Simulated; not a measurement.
# V_F(2) in K₃LuF₆ by PBEsol and r²SCAN

An F vacancy (V_F(2)) in K₃LuF₆ (P2₁/c), in a supercell of 60 atoms, run with PBEsol and with r²SCAN, both on PBEsol geometries, the first with 2 × 2 × 2 k-points, the second with 1 × 1 × 1 k-points. Chemical potentials are those of the pure elements in each functional. For F this is the F-rich limit, where the defect costs the most; other conditions shift all charge states alike. Each panel has its own valence edge at zero. The table lists the levels that lie inside the gap in both.

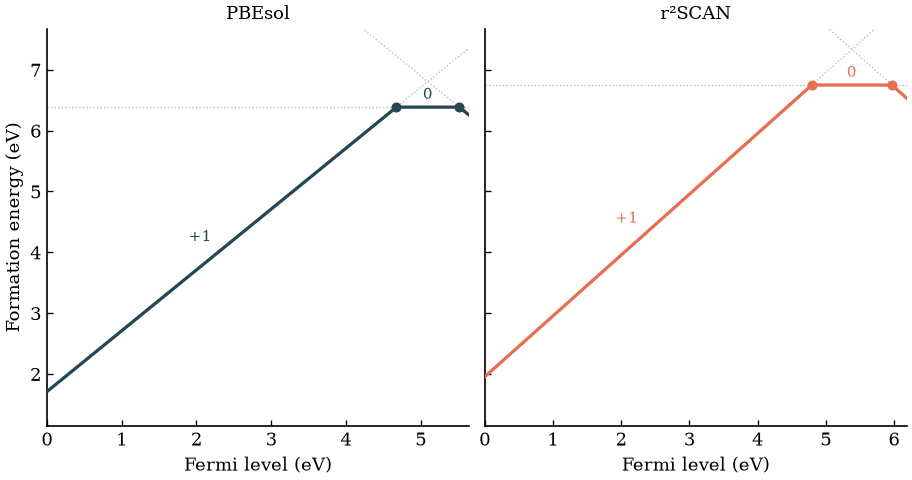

| level above the valence edge (eV) | PBEsol | r²SCAN |
| --- | --- | --- |
| ε(+1/0) | 4.68 | 4.80 |
| ε(0/−1) | 5.52 | 5.97 |
| gap | 5.65 | 6.19 |

The gap opens from 5.65 eV in PBEsol to 6.19 eV in r²SCAN. Through the gap the lowest state goes +1 → 0 → −1 in both. Of the levels inside both gaps, counted from each one's valence edge, ε(0/−1) moves the most, up by 0.45 eV. Under these conditions the neutral defect costs 6.39 eV in PBEsol and 6.75 eV in r²SCAN. The k-points differ too, so differences of a tenth of an eV needn't come from the functional. Charge states from +1 to −1 were run. Levels within about 0.2 eV of a band edge can't be told from shallow ones in a cell of 60 atoms. Dotted lines continue the other charge states. The host's structure is taken as given; whether K₃LuF₆ has it at room conditions isn't tested.

Unless a measurement is named, the values are calculated.

Measured cost of this study's runs, whether or not they are used above, all on 4 threads of Arm Neoverse V1, shared host:

| run | level | formula | atoms | charge | k-mesh | cutoff | runs | wall time |
| --- | --- | --- | --- | --- | --- | --- | --- | --- |
| cell relaxation | PBEsol | K3LuF6 | 20 | 0 | 6×5×3 | 420 eV | 1 | 3.3 min |
| DFPT phonons | PBEsol | K3LuF6 | 20 | 0 | 5×4×3 | 420 eV | 1 | 36 min |
| relaxation of atoms | PBEsol | K18Lu6F35; K3LuF6 | 59 to 60 | -1 to +1 | 1×1×1 | 420 eV | 3 | 28 s to 3.1 min each |
| relaxation of atoms | PBEsol, spin-polarised | K18Lu6F35 | 59 | 0 | 1×1×1 | 420 eV | 1 | 4.4 min |
| SCF and bands | PBEsol | K3LuF6 | 20 | 0 | 6×5×3 | 420 eV | 2 | 3.1 min each |
| SCF, from a saved state | PBEsol | K18Lu6F35 | 59 | -1 to +1 | 2×2×2 | 420 eV | 2 | 1.9 to 2.3 min each |
| SCF, from a saved state | PBEsol, spin-polarised | K18Lu6F35 | 59 | 0 | 2×2×2 | 420 eV | 2 | 7.1 to 7.6 min each |
| SCF and fields at the nuclei, from a saved state | PBEsol, spin-polarised | K18Lu6F35 | 59 | 0 | 2×2×2 | 420 eV | 1 | 4.6 min |
| SCF | PBEsol | K3LuF6 | 60 | 0 | 2×2×2 | 420 eV | 1 | 80 s |
| place-levels (post-processing) | PBEsol | K18Lu6F35 | 59 | 0 | – | – | 1 | 0.39 s |
| SCF | r2SCAN | K18Lu6F35; K3LuF6 | 59 to 60 | -1 to +1 | 1×1×1 | 500 eV | 3 | 40 to 67 s each |
| SCF and fields at the nuclei | r2SCAN, spin-polarised | K18Lu6F35 | 59 | 0 | 1×1×1 | 500 eV | 1 | 3.5 min |
| SCF and bands | r2SCAN | K3LuF6 | 20 | 0 | 6×5×3 | 500 eV | 1 | 4.9 min |
| place-levels (post-processing) | r2SCAN | K18Lu6F35 | 59 | 0 | – | – | 1 | 0.25 s |

Each time is that of one step. Some steps read the files of earlier runs, which need not all be listed here.
